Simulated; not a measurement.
# Al: a line through an energy map, part 2 of 2

Aim: follow the energy of Al (P6_3/mmc, No. 194; 4 atoms in the cell) along one coordinate, lattice constant a (and b), with the other held at lattice constant c = 10.306 Å.

DFT PBE+D3(BJ), scalar-relativistic, plane waves, PAW.

### 11 The run at (2.849 Å, 10.306 Å)

Input file input.yaml:

```yaml
crystal:
  lattice:
    - [2.8486, 0.0, 0.0]
    - [-1.4243, 2.4669599652, 0.0]
    - [0.0, 0.0, 10.3065]
  atoms:
    - { symbol: Al, position: [0.0, 0.0, 0.0] }
    - { symbol: Al, position: [0.3333333333, 0.6666666667, 0.25] }
    - { symbol: Al, position: [0.0, 0.0, 0.5] }
    - { symbol: Al, position: [0.6666666667, 0.3333333333, 0.75] }
basis:
  ecutwfc: 420
kpoints:
  mp_grid: { grid: [18, 18, 4] }
hamiltonian:
  xc: pbe
  dispersion: d3bj
scf:
  occupations: { method: gaussian, width: 0.15 }
output:
  forces: true
  stress: true
  eigenvalues: true
  write_density: true
  write_potential: true
  elf: true
  volumetric_format: npy
```

Run with:

```
> dft run input.yaml --threads 2 --pin off --max-ram 4096MiB --backend cpu --events-out ev --progress --plain --runs-dir out
```

The log of the run (excerpt; [...] marks lines left out):

```text
Warning: RAYON_NUM_THREADS=2 ignored (pool sized by the plan → 2); use --threads N
[...]
Pseudopotentials: kind: paw
Pseudopotential: Al, paw, valence charge 3, recommended cutoff 420 eV (normal), Al.paw
Functional definition: PBE
[...]
Crystal: 4 atoms, lattice volume = 72.428 Å³
Basis set: ecut = 420 eV, 1439 PW (Γ), exchange–correlation on 40×40×144 points (8 copies of the dense FFT grid, shifted against one another)
Bands: 10, of which v1, the nominal top of the filled ones, is band 6 counted from 1 (5 counted from 0)
Symmetry: 24 space group operations
Space group: P63/mmc (ITA 194), of the structure as read, at distance tolerance 4.2e-5 Å
k-points: 111 of 1296
[...]
SCF iter   1: F=—  HF=-2151.016442 eV  |F-HF|=—  |Δ(HF+E_count)|=         —  Δρ=8.83e-4  dr2=4.47e-4  ethr=1.77e-3  ⟨swp⟩=6.4  Hψ=8939  notcnv=0
[...]
SCF iter   6: F=-2151.016767 eV  HF=-2151.016767 eV  |F-HF|=9.60e-11  |Δ(HF+E_count)|=   1.57e-7  Δρ=1.01e-6  dr2=7.48e-10  ethr=8.33e-10  ⟨swp⟩=6.0  Hψ=6636  notcnv=0
[...]
SCF converged after 6 iterations
Free energy (F): -2151.016767 eV
[...]
E sigma→0 (E₀):  -2151.006473 eV
Entropy (-TS):   -0.020589 eV (-5.147 meV/atom)
Fermi energy:    6.975013 eV
[...]
--- Forces (eV/Å), atoms counted from 1 ---
  atom   1  Al     0.00000000     0.00000000     0.00000000
  atom   2  Al     0.00000000    -0.00000000     0.00000000
  atom   3  Al     0.00000000     0.00000000     0.00000000
  atom   4  Al    -0.00000000     0.00000000     0.00000000
[...]
--- Stress (GPa, compression-positive) ---
       -6.161053       0.000000      -0.000000
        0.000000      -6.161053       0.000000
       -0.000000       0.000000     -10.324789
  P = ⅓ Tr σ = -7.5490 GPa (-75.490 kbar)
--- Band table (eV; the first three rows and the last of 111) ---
  k-point 0: bands = ["-3.5035", "-2.1276", "-2.1203", "1.5799", "2.3685", "8.5704", "8.5748", "16.9483", "17.2662", "18.4622"]
[...]
```

Wall time 1.8 s (2 threads of Intel Xeon 6975P-C (Granite Rapids), shared host); peak memory 0.42 GiB.

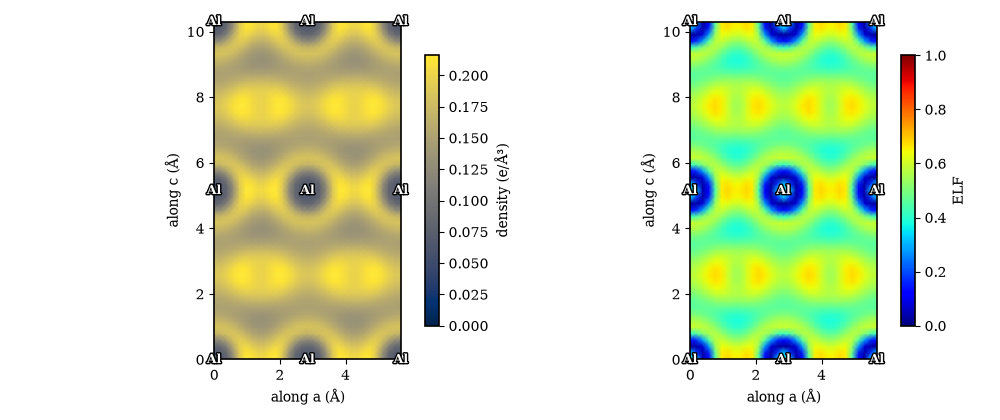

Density (left) and ELF (right) in a lattice plane of the grid's cell (edges 2.85 and 10.31 Å, at 0.000 of the third edge), which holds Al. Only atoms in the plane are labelled. Both are smooth fields of the valence electrons: close to the nuclei they are not physical.

Maxima of ELF outside the ion cores: 0.69 on the Al–Al line, 1.1 Å from Al; 0.62 beside Al, off the lines to its neighbours, 1.0 Å from Al; 0.59 in the shell around Al, 1.0 Å from Al.

Energy on the map's scale: 81 meV/atom.

### 12 Grid point (2.865 Å, 10.306 Å)

Changes to input.yaml since step 11:

```diff
@@ -2,4 +2,4 @@
   lattice:
-    - [2.8486, 0.0, 0.0]
-    - [-1.4243, 2.4669599652, 0.0]
+    - [2.8654, 0.0, 0.0]
+    - [-1.4327, 2.481509192, 0.0]
     - [0.0, 0.0, 10.3065]
@@ -23,5 +23 @@
   eigenvalues: true
-  write_density: true
-  write_potential: true
-  elf: true
-  volumetric_format: npy
```

Run with:

```
> dft run input.yaml --threads 2 --pin off --max-ram 4096MiB --backend cpu --events-out ev --progress --plain --runs-dir out
```

The log of the run (excerpt; [...] marks lines left out):

```text
[...]
SCF converged after 6 iterations
Free energy (F): -2150.981827 eV
[...]
E sigma→0 (E₀):  -2150.971438 eV
Entropy (-TS):   -0.020777 eV (-5.194 meV/atom)
Fermi energy:    6.870602 eV
[...]
--- Forces (eV/Å), atoms counted from 1 ---
  atom   1  Al     0.00000000     0.00000000    -0.00000000
  atom   2  Al     0.00000000    -0.00000000     0.00000000
  atom   3  Al     0.00000000     0.00000000     0.00000000
  atom   4  Al     0.00000000     0.00000000    -0.00000000
[...]
--- Stress (GPa, compression-positive) ---
       -6.893336      -0.000000       0.000000
        0.000000      -6.893336       0.000000
        0.000000       0.000000     -10.703606
  P = ⅓ Tr σ = -8.1634 GPa (-81.634 kbar)
--- Band table (eV; the first three rows and the last of 111) ---
  k-point 0: bands = ["-3.5389", "-2.1629", "-2.1550", "1.5527", "2.3263", "8.5365", "8.5412", "16.9043", "17.2086", "18.1613"]
[...]
```

It took 1.3 s on 2 threads of Intel Xeon 6975P-C (Granite Rapids), shared host; peak memory 0.42 GiB.

Energy on the map's scale: 90 meV/atom.

### 13 The run at (2.882 Å, 10.306 Å)

Changes to input.yaml since step 12:

```diff
@@ -2,4 +2,4 @@
   lattice:
-    - [2.8654, 0.0, 0.0]
-    - [-1.4327, 2.481509192, 0.0]
+    - [2.8823, 0.0, 0.0]
+    - [-1.44115, 2.4961450213, 0.0]
     - [0.0, 0.0, 10.3065]
```

Run with:

```
> dft run input.yaml --threads 2 --pin off --max-ram 4096MiB --backend cpu --events-out ev --progress --plain --runs-dir out
```

The log of the run (excerpt; [...] marks lines left out):

```text
[...]
SCF converged after 6 iterations
Free energy (F): -2150.942710 eV
[...]
E sigma→0 (E₀):  -2150.932381 eV
Entropy (-TS):   -0.020658 eV (-5.165 meV/atom)
Fermi energy:    6.766596 eV
[...]
--- Forces (eV/Å), atoms counted from 1 ---
  atom   1  Al     0.00000000     0.00000000    -0.00000000
  atom   2  Al     0.00000000     0.00000000     0.00000000
  atom   3  Al    -0.00000000     0.00000000     0.00000000
  atom   4  Al     0.00000000    -0.00000000    -0.00000000
[...]
--- Stress (GPa, compression-positive) ---
       -7.553806       0.000000       0.000000
       -0.000000      -7.553806       0.000000
        0.000000       0.000000     -11.077534
  P = ⅓ Tr σ = -8.7284 GPa (-87.284 kbar)
--- Band table (eV; the first three rows and the last of 111) ---
  k-point 0: bands = ["-3.5739", "-2.1977", "-2.1896", "1.5259", "2.2847", "8.5031", "8.5079", "16.8598", "17.1494", "17.8616"]
[...]
```

Run time: 1.4 s. Hardware: 2 threads of Intel Xeon 6975P-C (Granite Rapids), shared host; peak memory 0.42 GiB.

That is 100 meV/atom from the zero.

### 14 Point (2.899 Å, 10.306 Å)

Changes to input.yaml since step 13:

```diff
@@ -2,4 +2,4 @@
   lattice:
-    - [2.8823, 0.0, 0.0]
-    - [-1.44115, 2.4961450213, 0.0]
+    - [2.8992, 0.0, 0.0]
+    - [-1.4496, 2.5107808507, 0.0]
     - [0.0, 0.0, 10.3065]
```

Run with:

```
> dft run input.yaml --threads 2 --pin off --max-ram 4096MiB --backend cpu --events-out ev --progress --plain --runs-dir out
```

The log of the run (excerpt; [...] marks lines left out):

```text
[...]
SCF converged after 6 iterations
Free energy (F): -2150.899907 eV
[...]
E sigma→0 (E₀):  -2150.889790 eV
Entropy (-TS):   -0.020234 eV (-5.059 meV/atom)
Fermi energy:    6.662148 eV
[...]
--- Forces (eV/Å), atoms counted from 1 ---
  atom   1  Al     0.00000000     0.00000000    -0.00000000
  atom   2  Al    -0.00000000     0.00000000     0.00000000
  atom   3  Al    -0.00000000     0.00000000     0.00000000
  atom   4  Al     0.00000000    -0.00000000    -0.00000000
[...]
--- Stress (GPa, compression-positive) ---
       -8.166536       0.000000      -0.000000
       -0.000000      -8.166536       0.000000
       -0.000000       0.000000     -11.401530
  P = ⅓ Tr σ = -9.2449 GPa (-92.449 kbar)
--- Band table (eV; the first three rows and the last of 111) ---
  k-point 0: bands = ["-3.6082", "-2.2314", "-2.2238", "1.4995", "2.2439", "8.4702", "8.4751", "16.8149", "17.0883", "17.5651"]
[...]
```

It took 1.6 s on 2 threads of Intel Xeon 6975P-C (Granite Rapids), shared host; peak memory 0.39 GiB.

That is 110 meV/atom from the zero.

### 15 Results

This closing draws on all 2 parts.

| lattice constant a (and b) (Å) | step | energy (meV/atom) | slope (meV/atom per Å) | pressure (GPa) |
| --- | --- | --- | --- | --- |
| 2.730 | 3 | 57 | −149 | −1.5 |
| 2.747 | 4 | 56 | −32 | −2.5 |
| 2.764 | 6 | 56 | 77 | −3.6 |
| 2.781 | 7 | 58 | 174 | −4.5 |
| 2.798 | 8 | 62 | 262 | −5.3 |
| 2.815 | 9 | 67 | 344 | −6.1 |
| 2.832 | 10 | 74 | 420 | −6.9 |
| 2.849 | 11 | 81 | 489 | −7.5 |
| 2.865 | 12 | 90 | 550 | −8.2 |
| 2.882 | 13 | 100 | 606 | −8.7 |
| 2.899 | 14 | 110 | 660 | −9.2 |

Energies count from the relaxed crystal. Slopes come from the forces (and the stress, where the cell changes), not from differences of energies.

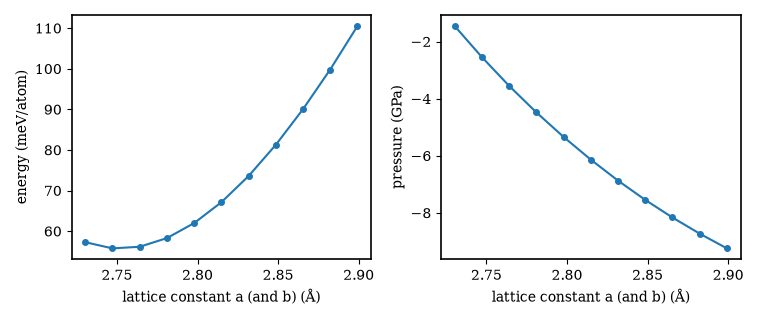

Energy and pressure along the line.

```csv
run,outcome
"step 5, run with accuracy medium (against step 4)",0.0 meV/atom
```

Along the line the energy is lowest at 2.747 Å, 56 meV/atom from the zero. A fit to energies and slopes at the lowest point and its two neighbours puts the minimum at 2.7519 Å, with a curvature of about 6600 meV/atom per Å². The highest point computed, at 2.899 Å, lies 55 meV/atom above the lowest. This is one cut through a surface in two coordinates; the map's lowest point lies off it.
